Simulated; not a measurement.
# RuTe2 (Te2Ru-type): one cell, many starting occupations, part 2 of 2

Task: map the metastable states of RuTe2 (Te2Ru-type) by varying the start. Cell and atoms stay fixed.

DFT PBE+U (U_eff = 4 eV on Ru d), plane waves, PAW. Earlier steps stand in the parts before.

## Step 5: Random orbitals: fully mixed, first filling

input.yaml reads:

```yaml
crystal:
  lattice:
    - [5.29150005, 0.0, 0.0]
    - [0.0, 6.40430006, 0.0]
    - [0.0, 0.0, 4.01180004]
  atoms:
    - { symbol: Te, position: [0.2181, 0.3676, 0.0] }
    - { symbol: Te, position: [0.7819, 0.6324, 0.0] }
    - { symbol: Te, position: [0.7181, 0.1324, 0.5] }
    - { symbol: Te, position: [0.2819, 0.8676, 0.5] }
    - { symbol: Ru, position: [0.0, 0.0, 0.0], spin: 4.0 }
    - { symbol: Ru, position: [0.5, 0.5, 0.5], spin: -4.0 }
basis:
  ecutwfc: 420
  ecutrho_ratio: 4
kpoints:
  mp_grid: { grid: [4, 3, 5] }
hamiltonian:
  xc: pbe
  hubbard:
    sites:
      - { site: 4, l: d, u_eff: 4.0, starting_ns: [{ spin: up, occupation_matrix: s4up }, { spin: down, occupation_matrix: s4down }] }
      - { site: 5, l: d, u_eff: 4.0, starting_ns: [{ spin: up, occupation_matrix: s5up }, { spin: down, occupation_matrix: s5down }] }
    occupation_matrices:
      s4up:
        matrix:
          - [0.96848, -0.03681, -0.00076, 0.00797, -0.00455]
          - [-0.03681, 0.07739, -0.0184, 0.19324, -0.11043]
          - [-0.00076, -0.0184, 0.96962, 0.00398, -0.00228]
          - [0.00797, 0.19324, 0.00398, 0.92816, 0.02391]
          - [-0.00455, -0.11043, -0.00228, 0.02391, 0.95634]
      s4down:
        matrix:
          - [0.02, 0.0, 0.0, 0.0, 0.0]
          - [0.0, 0.02, 0.0, 0.0, 0.0]
          - [0.0, 0.0, 0.02, 0.0, 0.0]
          - [0.0, 0.0, 0.0, 0.02, 0.0]
          - [0.0, 0.0, 0.0, 0.0, 0.02]
      s5up:
        matrix:
          - [0.02, 0.0, 0.0, 0.0, 0.0]
          - [0.0, 0.02, 0.0, 0.0, 0.0]
          - [0.0, 0.0, 0.02, 0.0, 0.0]
          - [0.0, 0.0, 0.0, 0.02, 0.0]
          - [0.0, 0.0, 0.0, 0.0, 0.02]
      s5down:
        matrix:
          - [0.83367, -0.29778, -0.02153, -0.13275, 0.06458]
          - [-0.29778, 0.31958, -0.04702, -0.28995, 0.14106]
          - [-0.02153, -0.04702, 0.9666, -0.02096, 0.0102]
          - [-0.13275, -0.28995, -0.02096, 0.84075, 0.06288]
          - [0.06458, 0.14106, 0.0102, 0.06288, 0.93941]
    ns_hold: { iters: 12 }
scf:
  occupations: { method: gaussian, width: 0.05 }
  lower_state_search: "off"
  max_iter: 150
output:
  forces: true
  stress: true
  eigenvalues: true
  populations: true
  hubbard: { sites: [{ site: 4, l: d }, { site: 5, l: d }] }
  write_density: true
  write_potential: true
  elf: true
  volumetric_format: npy
magnetization:
  spin_polarized: true
```

The typed matrices are held for 12 cycles.

Started as:

```
> dft run input.yaml --threads 4 --pin off --max-ram 6144MiB --backend cpu --events-out ev --progress --plain --runs-dir out
```

Standard output, shortened:

```text
Warning: crystal.symmetry: narrowed to the stabiliser of the occupation matrices — unitary ops 4 → 2, anti-unitary 4 → 0; lowered by the specified shells (site 4, l: d), (site 5, l: d); largest admitted image defect 4.4e-16, smallest excluded 3.3e-1 — at a splitting's scale: the group the [...]
Warning: RAYON_NUM_THREADS=4 ignored (pool sized by the plan → 4); use --threads N
Te: projections on atomic orbitals take those of the free atom [Kr] 4d10 5s2 5p4, of charge +0.00 (hamiltonian.pseudopotentials.projection_atoms); the dataset's partial waves leave at most 7.8e-6 of an orbital's norm unspanned inside its sphere
Ru: projections on atomic orbitals take those of the free atom [Ar 3d10] 4s2 4p6 4d7 5s1, of charge +0.00 (hamiltonian.pseudopotentials.projection_atoms); the dataset's partial waves leave at most 8.1e-6 of an orbital's norm unspanned inside its sphere
[...]
Pseudopotentials: kind: paw
Pseudopotential: Te, paw, valence charge 16, recommended cutoff 420 eV (normal), Te.paw
Pseudopotential: Ru, paw, valence charge 16, recommended cutoff 420 eV (normal), Ru.paw
Functional definition: PBE
[...]
Crystal: 6 atoms, lattice volume = 135.953 Å³
Basis set: ecut = 420 eV, 2665 PW (Γ), exchange–correlation on 72×90×54 points (8 copies of the dense FFT grid, shifted against one another)
[...]
WARN: the starting moments were not kept: the SCF closed with an absolute magnetisation of 2.0e-5 μB, where they sum to 8 μB in size (2 sites). That is at most 0.1 of that sum. Measured as dr2_m measures the in/out step, that magnetisation stands 5.5e-11 eV from none, at or under the [...]
WARN: hamiltonian.hubbard: on 4 of 4 specified blocks the occupation matrix of this SCF's result fails the test of the specified filling. At site 4 ↑ (sites count from 0 in the list of atoms of the cell that this SCF solves) the least filled combination of the orbitals specified full has [...]
     5     Ru     16.3104     0.0000
  spilling = 0.004619 (of n_electrons = 96.000000)
--- Occupation matrices: 2 shells (run DFT+U table (all-electron-ortho-atomic); ε = 7.54e-4) ---
  Ru4 d_4D: site group C2h (2/m)
  Ru4 d_4D up     Tr n = 3.8500  λ = 0.514 0.564 0.908 0.910 0.955  [xz 0.78 Bg(1.00) | xy 0.52 Ag(1.00) | x2-y2 0.72 Ag(1.00) | yz 0.78 Bg(1.00) | z2 0.75 Ag(1.00)]
  Ru4 d_4D dn     Tr n = 3.8500  λ = 0.514 0.564 0.908 0.910 0.955  [xz 0.78 Bg(1.00) | xy 0.52 Ag(1.00) | x2-y2 0.72 Ag(1.00) | yz 0.78 Bg(1.00) | z2 0.75 Ag(1.00)]
  specified occupation → Ru4 d_4D up: matrix, ‖Δ‖_F = 0.7831, Tr Δ = +0.0500, displaced = 0.6602, d_λ = 0.6454; orbital distance = 0.7540
  specified occupation → Ru4 d_4D dn: matrix, ‖Δ‖_F = 1.7302, Tr Δ = -3.7500, displaced = 1.8750, d_λ = 1.7302; orbital distance = 0.0000
  Ru5 d_4D: site group C2h (2/m)
  Ru5 d_4D up     Tr n = 3.8500  λ = 0.514 0.564 0.908 0.910 0.955  [xz 0.78 Bg(1.00) | xy 0.52 Ag(1.00) | x2-y2 0.72 Ag(1.00) | yz 0.78 Bg(1.00) | z2 0.75 Ag(1.00)]
  Ru5 d_4D dn     Tr n = 3.8500  λ = 0.514 0.564 0.908 0.910 0.955  [xz 0.78 Bg(1.00) | xy 0.52 Ag(1.00) | x2-y2 0.72 Ag(1.00) | yz 0.78 Bg(1.00) | z2 0.75 Ag(1.00)]
  specified occupation → Ru5 d_4D up: matrix, ‖Δ‖_F = 1.7302, Tr Δ = -3.7500, displaced = 1.8750, d_λ = 1.7302; orbital distance = 0.0000
  specified occupation → Ru5 d_4D dn: matrix, ‖Δ‖_F = 0.8413, Tr Δ = +0.0500, displaced = 0.7153, d_λ = 0.6454; orbital distance = 0.9219
  Tr n, λ and their labels are of the run-group-symmetrised matrices; stabiliser: 16 of 16 elements of G0×{1,Θ} (closed), max defect 7.8e-6 at τ = 1.6e-4
```

Wall time 28 s (4 threads of Arm Neoverse V2, shared host); peak memory 0.83 GiB.

Result: a gap on the mesh of 0.72 eV, pressure 4.1 GPa, no moment over 0.05 μB in any sphere, largest force component 0.20 eV/Å, 2 symmetry operations imposed. The program reports that the typed filling wasn't kept.

The shells' filling, with natural orbitals sorted by occupation:

| shell | channel | electrons | over 0.8 | 0.2 to 0.8 | under 0.2 |
| --- | --- | --- | --- | --- | --- |
| Ru 4d (atom 5) | up | 3.85 | 3 | 2 | 0 |
| Ru 4d (atom 5) | down | 3.85 | 3 | 2 | 0 |

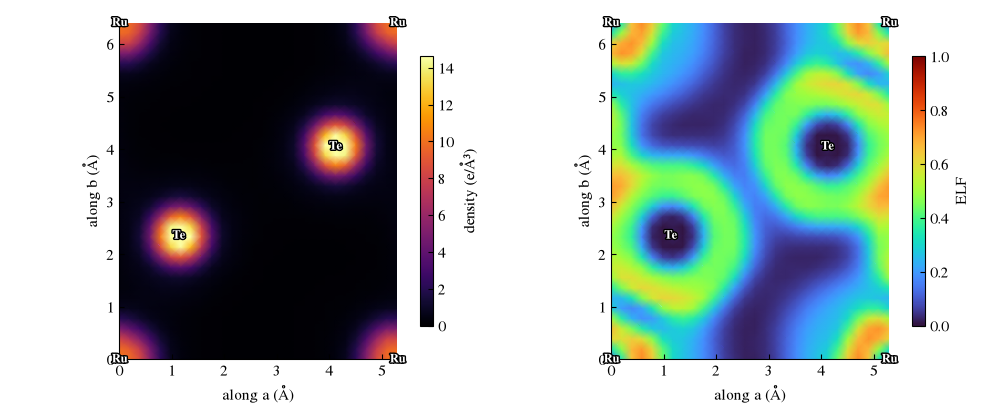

Density (left) and ELF (right) in a lattice plane of the grid's cell (edges 5.29 and 6.40 Å, at 0.000 of the third edge), which holds Te and Ru. Only atoms in the plane are labelled; the density scale stops at 14.62 e/Å³. Both are smooth fields of the valence electrons: close to the nuclei they are not physical.

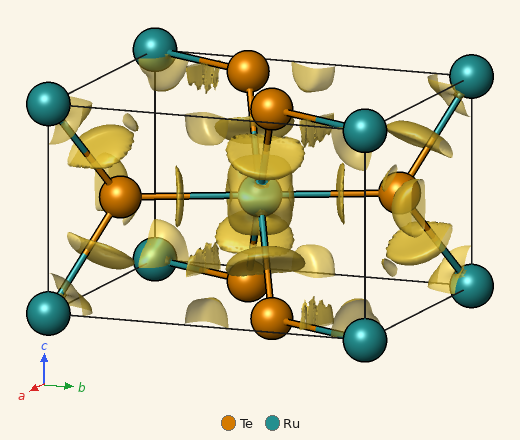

Surface of ELF = 0.60, drawn in one cell.

The highest ELF values outside the cores: 0.71 on the Te–Te line, 1.4 Å from Te; 0.66 beside Te, off the lines to its neighbours, 1.2 Å from Te; 0.66 on the Te–Ru line, 1.2 Å from Te.

## Step 6: Random orbitals: drawn by pairs, first filling

input.yaml, as its differences from that of step 5:

```diff
@@ -26,7 +26,7 @@
         matrix:
-          - [0.96848, -0.03681, -0.00076, 0.00797, -0.00455]
-          - [-0.03681, 0.07739, -0.0184, 0.19324, -0.11043]
-          - [-0.00076, -0.0184, 0.96962, 0.00398, -0.00228]
-          - [0.00797, 0.19324, 0.00398, 0.92816, 0.02391]
-          - [-0.00455, -0.11043, -0.00228, 0.02391, 0.95634]
+          - [0.97, 0.0, 0.0, 0.0, 0.0]
+          - [0.0, 0.25587, 0.41042, 0.0, 0.0]
+          - [0.0, 0.41042, 0.73413, 0.0, 0.0]
+          - [0.0, 0.0, 0.0, 0.97, 0.0]
+          - [0.0, 0.0, 0.0, 0.0, 0.97]
       s4down:
@@ -47,7 +47,7 @@
         matrix:
-          - [0.83367, -0.29778, -0.02153, -0.13275, 0.06458]
-          - [-0.29778, 0.31958, -0.04702, -0.28995, 0.14106]
-          - [-0.02153, -0.04702, 0.9666, -0.02096, 0.0102]
-          - [-0.13275, -0.28995, -0.02096, 0.84075, 0.06288]
-          - [0.06458, 0.14106, 0.0102, 0.06288, 0.93941]
+          - [0.97, 0.0, 0.0, 0.0, 0.0]
+          - [0.0, 0.25587, 0.41042, 0.0, 0.0]
+          - [0.0, 0.41042, 0.73413, 0.0, 0.0]
+          - [0.0, 0.0, 0.0, 0.97, 0.0]
+          - [0.0, 0.0, 0.0, 0.0, 0.97]
     ns_hold: { iters: 12 }
@@ -63,6 +63,2 @@
   hubbard: { sites: [{ site: 4, l: d }, { site: 5, l: d }] }
-  write_density: true
-  write_potential: true
-  elf: true
-  volumetric_format: npy
 magnetization:
```

The typed matrices put 0.97 on the chosen orbitals and 0.02 on the others, and are held for 12 cycles.

Started as:

```
> dft run input.yaml --threads 4 --pin off --max-ram 6144MiB --backend cpu --events-out ev --progress --plain --runs-dir out
```

Standard output, shortened:

```text
Warning: crystal.symmetry: narrowed to the stabiliser of the occupation matrices — unitary ops 4 → 4, anti-unitary 4 → 0; lowered by the specified shells (site 4, l: d), (site 5, l: d); largest admitted image defect 8.9e-16, smallest excluded 8.2e-1 — at a splitting's scale: the group the [...]
Warning: RAYON_NUM_THREADS=4 ignored (pool sized by the plan → 4); use --threads N
Te: projections on atomic orbitals take those of the free atom [Kr] 4d10 5s2 5p4, of charge +0.00 (hamiltonian.pseudopotentials.projection_atoms); the dataset's partial waves leave at most 7.8e-6 of an orbital's norm unspanned inside its sphere
Ru: projections on atomic orbitals take those of the free atom [Ar 3d10] 4s2 4p6 4d7 5s1, of charge +0.00 (hamiltonian.pseudopotentials.projection_atoms); the dataset's partial waves leave at most 8.1e-6 of an orbital's norm unspanned inside its sphere
[...]
[... 4 set-up lines as earlier in the session ...]
[...]
Crystal: 6 atoms, lattice volume = 135.953 Å³
Basis set: ecut = 420 eV, 2665 PW (Γ), exchange–correlation on 72×90×54 points (8 copies of the dense FFT grid, shifted against one another)
[...]
WARN: the starting moments were not kept: the SCF closed with an absolute magnetisation of 1.2e-5 μB, where they sum to 8 μB in size (2 sites). That is at most 0.1 of that sum. Measured as dr2_m measures the in/out step, that magnetisation stands 2.9e-11 eV from none, at or under the [...]
WARN: hamiltonian.hubbard: on 4 of 4 specified blocks the occupation matrix of this SCF's result fails the test of the specified filling. At site 4 ↑ (sites count from 0 in the list of atoms of the cell that this SCF solves) the least filled combination of the orbitals specified full has [...]
     5     Ru     16.3104     0.0000
  spilling = 0.004619 (of n_electrons = 96.000000)
--- Occupation matrices: 2 shells (run DFT+U table (all-electron-ortho-atomic); ε = 5.95e-4) ---
  Ru4 d_4D: site group C2h (2/m)
  Ru4 d_4D up     Tr n = 3.8500  λ = 0.514 0.564 0.908 0.910 0.955  [xz 0.78 Bg(1.00) | xy 0.52 Ag(1.00) | x2-y2 0.72 Ag(1.00) | yz 0.78 Bg(1.00) | z2 0.75 Ag(1.00)]
  Ru4 d_4D dn     Tr n = 3.8500  λ = 0.514 0.564 0.908 0.910 0.955  [xz 0.78 Bg(1.00) | xy 0.52 Ag(1.00) | x2-y2 0.72 Ag(1.00) | yz 0.78 Bg(1.00) | z2 0.75 Ag(1.00)]
  specified occupation → Ru4 d_4D up: matrix, ‖Δ‖_F = 0.6460, Tr Δ = +0.0500, displaced = 0.5194, d_λ = 0.6454; orbital distance = 0.0452
  specified occupation → Ru4 d_4D dn: matrix, ‖Δ‖_F = 1.7302, Tr Δ = -3.7500, displaced = 1.8750, d_λ = 1.7302; orbital distance = 0.0000
  Ru5 d_4D: site group C2h (2/m)
  Ru5 d_4D up     Tr n = 3.8500  λ = 0.514 0.564 0.908 0.910 0.955  [xz 0.78 Bg(1.00) | xy 0.52 Ag(1.00) | x2-y2 0.72 Ag(1.00) | yz 0.78 Bg(1.00) | z2 0.75 Ag(1.00)]
  Ru5 d_4D dn     Tr n = 3.8500  λ = 0.514 0.564 0.908 0.910 0.955  [xz 0.78 Bg(1.00) | xy 0.52 Ag(1.00) | x2-y2 0.72 Ag(1.00) | yz 0.78 Bg(1.00) | z2 0.75 Ag(1.00)]
  specified occupation → Ru5 d_4D up: matrix, ‖Δ‖_F = 1.7302, Tr Δ = -3.7500, displaced = 1.8750, d_λ = 1.7302; orbital distance = 0.0000
  specified occupation → Ru5 d_4D dn: matrix, ‖Δ‖_F = 0.9783, Tr Δ = +0.0500, displaced = 0.8307, d_λ = 0.6454; orbital distance = 1.1985
  Tr n, λ and their labels are of the run-group-symmetrised matrices; stabiliser: 16 of 16 elements of G0×{1,Θ} (closed), max defect 7.2e-6 at τ = 1.3e-4
```

It took 17 s on 4 threads of Arm Neoverse V2, shared host; peak memory 0.73 GiB.

It ends with a gap on the mesh of 0.72 eV, pressure 4.1 GPa, no moment over 0.05 μB in any sphere, largest force component 0.20 eV/Å, 4 symmetry operations imposed. The program reports that the typed filling wasn't kept.

The shells' filling, with natural orbitals sorted by occupation:

```
         shell  channel  electrons  over 0.8  0.2 to 0.8  under 0.2
Ru 4d (atom 5)       up       3.85         3           2          0
Ru 4d (atom 5)     down       3.85         3           2          0
```

## Step 7: From atoms, default search

input.yaml reads:

```yaml
crystal:
  lattice:
    - [5.29150005, 0.0, 0.0]
    - [0.0, 6.40430006, 0.0]
    - [0.0, 0.0, 4.01180004]
  atoms:
    - { symbol: Te, position: [0.2181, 0.3676, 0.0] }
    - { symbol: Te, position: [0.7819, 0.6324, 0.0] }
    - { symbol: Te, position: [0.7181, 0.1324, 0.5] }
    - { symbol: Te, position: [0.2819, 0.8676, 0.5] }
    - { symbol: Ru, position: [0.0, 0.0, 0.0], spin: 4.0 }
    - { symbol: Ru, position: [0.5, 0.5, 0.5], spin: -4.0 }
basis:
  ecutwfc: 420
  ecutrho_ratio: 4
kpoints:
  mp_grid: { grid: [4, 3, 5] }
hamiltonian:
  xc: pbe
  hubbard:
    sites: [{ site: 4, l: d, u_eff: 4.0 }, { site: 5, l: d, u_eff: 4.0 }]
scf:
  occupations: { method: gaussian, width: 0.05 }
output:
  forces: true
  stress: true
  eigenvalues: true
  populations: true
  hubbard: { sites: [{ site: 4, l: d }, { site: 5, l: d }] }
  write_density: true
  write_potential: true
  elf: true
  volumetric_format: npy
magnetization:
  spin_polarized: true
```

Started as:

```
> dft run input.yaml --threads 4 --pin off --max-ram 6144MiB --backend cpu --events-out ev --progress --plain --runs-dir out
```

Standard output, shortened:

```text
Warning: RAYON_NUM_THREADS=4 ignored (pool sized by the plan → 4); use --threads N
Te: projections on atomic orbitals take those of the free atom [Kr] 4d10 5s2 5p4, of charge +0.00 (hamiltonian.pseudopotentials.projection_atoms); the dataset's partial waves leave at most 7.8e-6 of an orbital's norm unspanned inside its sphere
Ru: projections on atomic orbitals take those of the free atom [Ar 3d10] 4s2 4p6 4d7 5s1, of charge +0.00 (hamiltonian.pseudopotentials.projection_atoms); the dataset's partial waves leave at most 8.1e-6 of an orbital's norm unspanned inside its sphere
[...]
[... 4 set-up lines as earlier in the session ...]
[...]
Crystal: 6 atoms, lattice volume = 135.953 Å³
Basis set: ecut = 420 eV, 2665 PW (Γ), exchange–correlation on 72×90×54 points (8 copies of the dense FFT grid, shifted against one another)
[...]
WARN: the starting moments were not kept: the SCF closed with an absolute magnetisation of 1.1e-5 μB, where they sum to 8 μB in size (2 sites). That is at most 0.1 of that sum. Measured as dr2_m measures the in/out step, that magnetisation stands 1.7e-11 eV from none, at or under the [...]
  site symbol       q [e]    m [muB]
     0     Te     15.7340    -0.0000
     1     Te     15.7340    -0.0000
     2     Te     15.7340     0.0000
     3     Te     15.7340     0.0000
     4     Ru     16.3104    -0.0000
     5     Ru     16.3103     0.0000
  spilling = 0.004619 (of n_electrons = 96.000000)
--- Occupation matrices: 2 shells (run DFT+U table (all-electron-ortho-atomic); ε = 6.51e-4) ---
  Ru4 d_4D: site group C2h (2/m)
  Ru4 d_4D up     Tr n = 3.8500  λ = 0.514 0.564 0.908 0.910 0.955  [xz 0.78 Bg(1.00) | xy 0.52 Ag(1.00) | x2-y2 0.72 Ag(1.00) | yz 0.78 Bg(1.00) | z2 0.75 Ag(1.00)]
  Ru4 d_4D dn     Tr n = 3.8500  λ = 0.514 0.564 0.908 0.910 0.955  [xz 0.78 Bg(1.00) | xy 0.52 Ag(1.00) | x2-y2 0.72 Ag(1.00) | yz 0.78 Bg(1.00) | z2 0.75 Ag(1.00)]
  Ru5 d_4D: site group C2h (2/m)
  Ru5 d_4D up     Tr n = 3.8500  λ = 0.514 0.564 0.908 0.910 0.955  [xz 0.78 Bg(1.00) | xy 0.52 Ag(1.00) | x2-y2 0.72 Ag(1.00) | yz 0.78 Bg(1.00) | z2 0.75 Ag(1.00)]
  Ru5 d_4D dn     Tr n = 3.8500  λ = 0.514 0.564 0.908 0.910 0.955  [xz 0.78 Bg(1.00) | xy 0.52 Ag(1.00) | x2-y2 0.72 Ag(1.00) | yz 0.78 Bg(1.00) | z2 0.75 Ag(1.00)]
  Tr n, λ and their labels are of the run-group-symmetrised matrices; stabiliser: 16 of 16 elements of G0×{1,Θ} (closed), max defect 5.2e-6 at τ = 1.4e-4
```

It took 42 s on 4 threads of Arm Neoverse V2, shared host; peak memory 0.84 GiB.

Result: a gap on the mesh of 0.72 eV, pressure 4.1 GPa, no moment over 0.05 μB in any sphere, largest force component 0.20 eV/Å, 4 symmetry operations imposed.

The shells' filling, with natural orbitals sorted by occupation:

| shell | channel | electrons | over 0.8 | 0.2 to 0.8 | under 0.2 |
| --- | --- | --- | --- | --- | --- |
| Ru 4d (atom 5) | up | 3.85 | 3 | 2 | 0 |
| Ru 4d (atom 5) | down | 3.85 | 3 | 2 | 0 |

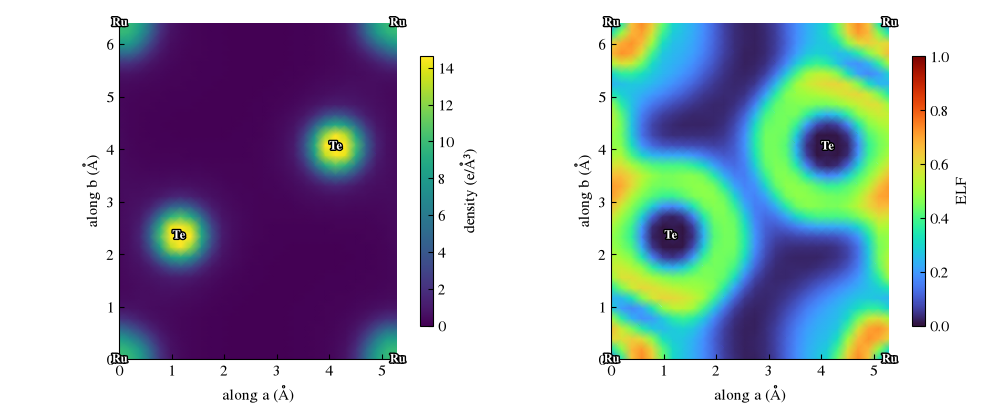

Density (left) and ELF (right) in a lattice plane of the grid's cell (edges 5.29 and 6.40 Å, at 0.000 of the third edge), which holds Te and Ru. Only atoms in the plane are labelled; the density scale stops at 14.62 e/Å³. Both are smooth fields of the valence electrons: close to the nuclei they are not physical.

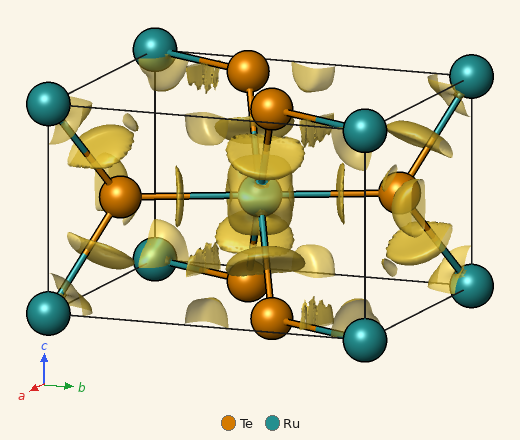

Surface of ELF = 0.60, drawn in one cell.

Outside the cores ELF peaks at 0.71 on the Te–Te line, 1.4 Å from Te; 0.66 beside Te, off the lines to its neighbours, 1.2 Å from Te; 0.66 on the Te–Ru line, 1.2 Å from Te.

## Step 8: The states in order of energy

The summary covers parts 1 to 2.

Energies count from the lowest free state and have the smearing extrapolated to zero.

| start | energy (meV/atom) | gap (eV) | pressure (GPa) | largest moment (μB) | SCF cycles | time |
| --- | --- | --- | --- | --- | --- | --- |
| from atoms, symmetry kept, no search | 0.0 | 0.72 | 4.1 | 0.00 | 21 | 14 s |
| from atoms, default search | 0.0 | 0.72 | 4.1 | 0.00 | 28 | 42 s |
| random orbitals: drawn by pairs, first filling | 0.0 | 0.72 | 4.1 | 0.00 | 29 | 17 s |
| random orbitals: fully mixed, first filling | 0.0 | 0.72 | 4.1 | 0.00 | 29 | 28 s |
| natural orbitals of the symmetric run, filled by rank | 0.0 | 0.72 | 4.1 | 0.00 | 25 | 16 s |
| random orbitals: single harmonics, first filling | 0.0 | 0.72 | 4.1 | 0.00 | 37 | 26 s |

The 6 free runs end within about 1 meV/atom of each other. The run with the program's default settings reaches the lowest one found. The lowest state found need not be the ground state, and the geometry wasn't relaxed for any of them.
